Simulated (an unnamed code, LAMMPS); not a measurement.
**What do other settings change for aqueous Zn2+ and SO4 2-, 2.2 mol of salt per kg of water at 330 K (165 atoms)?**

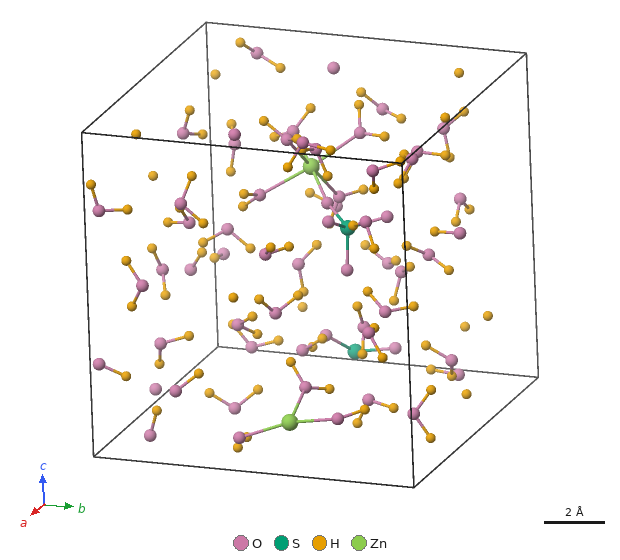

The cell (oxygen pink, sulfur teal, hydrogen orange, zinc green). Bonds to atoms that aren't drawn are left out. Some periodic images of atoms are drawn too.

Density of this cell: 1.35 g/cm³. The cell holds 165 atoms: 59 O, 2 S, 102 H and 2 Zn. Its edges and angles: a = 11.508 Å, b = 11.508 Å, c = 11.508 Å, α = 90.0°, β = 90.0°, γ = 90.0°. 51 H2O, 2 Zn2+, 2 SO4 2- placed at random, at 1.35 g/cm³; overlaps pushed apart, then 10 ps at 420 K with divalent ions of Li, Roberts, Chakravorty and Merz (J. Chem. Theory Comput. 9, 2733 (2013)); MMFF94 bonds, angles, torsions, charges and radii (Halgren, J. Comput. Chem. 17, 490 (1996)) in harmonic and 12-6 forms; SPC/E water (Berendsen, Grigera and Straatsma, J. Phys. Chem. 91, 6269 (1987)). Snapshot after 20 ps at 330 K and fixed volume.

Geometry: as in the input.

Reference run: Kohn-Sham DFT, PBE+D4, PAW (set soft_2), plane waves (unnamed code), cutoff 420 eV, Γ point, fermi-dirac smearing of 0.05 eV.

* r.m.s. force component: 0.9621 eV/Å
* pressure: 2.266 GPa
* gap (highest filled to lowest empty level): 3.74 eV
* SCF cycles: 9
* time: 35 s on 4 threads of Arm Neoverse V1, shared host

Q: Estimate how much each variant changes the results, and its time and memory.
- own harder PAW set (930 eV)
- cutoff 300 eV
- functional RPBE+D4
- dispersion off
- support functions low
- k-mesh 2×2×2

Each row is set against the plane-wave reference (Kohn-Sham DFT, PBE+D4, PAW (set soft_2), plane waves; r.m.s. force component 0.962 eV/Å). Energies are set beside the reference only for runs with its functional, potentials and electron count. The program adds a Pulay correction for the finite basis to its stress, so pressure follows the cutoff otherwise than in a code without one. Times are for 4 threads of Arm Neoverse V1, shared host. The reference's time includes grids, which some other runs skip.

```
                        run  Δ force, r.m.s. (meV/Å)  share of r.m.s. force (%)  Δ energy (meV/atom)  Δ pressure (GPa)  Δ gap (eV)  cycles     time  host memory (GiB)
                  reference                        -                          -                    -                 -           -       9     35 s                2.1
own harder PAW set (930 eV)                     11.6                       1.21                    -           -0.0659      0.0315      12    2 min                6.2
              cutoff 300 eV                     41.2                       4.28                  192            -0.183       0.014      10     25 s                1.5
         functional RPBE+D4                     72.9                       7.58                    -             0.326       0.163       9     32 s                2.1
             dispersion off                     7.76                      0.807                    -             0.793           0       9     28 s                2.1
      support functions low                     12.3                       1.28                -6.13           -0.0845      5.0e-4      16  3.7 min                3.7
               k-mesh 2×2×2                     1.05                      0.109               -0.282             0.001     -0.0085       9  4.3 min                6.2
```

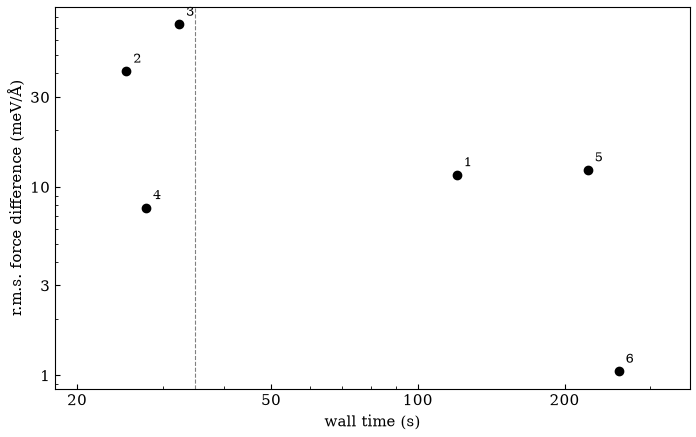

Force difference from the reference against wall time; the dashed line marks the reference's time. Points: 1 own harder PAW set (930 eV); 2 cutoff 300 eV; 3 functional RPBE+D4; 4 dispersion off; 5 support functions low; 6 k-mesh 2×2×2.

Among the changes of functional, dispersion, potentials or spin set against this reference, functional RPBE+D4 moves the forces most, by 73 meV/Å r.m.s. (7.6 %). Among numerical settings the force difference runs from 1.1 meV/Å (k-mesh 2×2×2) to 41 meV/Å (cutoff 300 eV). At 165 atoms the run with support functions low takes roughly 6.4 times the time of plane waves (whose run also made extra analyses, so the like-for-like ratio is larger), in 16 SCF cycles against 9. Differences between support functions and plane waves include what basis error the plane-wave run still has. 

[Logs are printed without paths, hosts, clocks, repeated set-up lines and the standing remarks that a program may print on its own settings, such as how far it seeks lower states.]

[Hosts, paths, dates, database ids (printed as entryN), source tags and the programs' standing remarks are cut or masked in the printed files.]

[The MMFF94 radii named for the starting cell were scaled by 0.96; in molecules described by MMFF94, hydrogen bound to N, O or S took a small fixed 12-6 site in their place.]
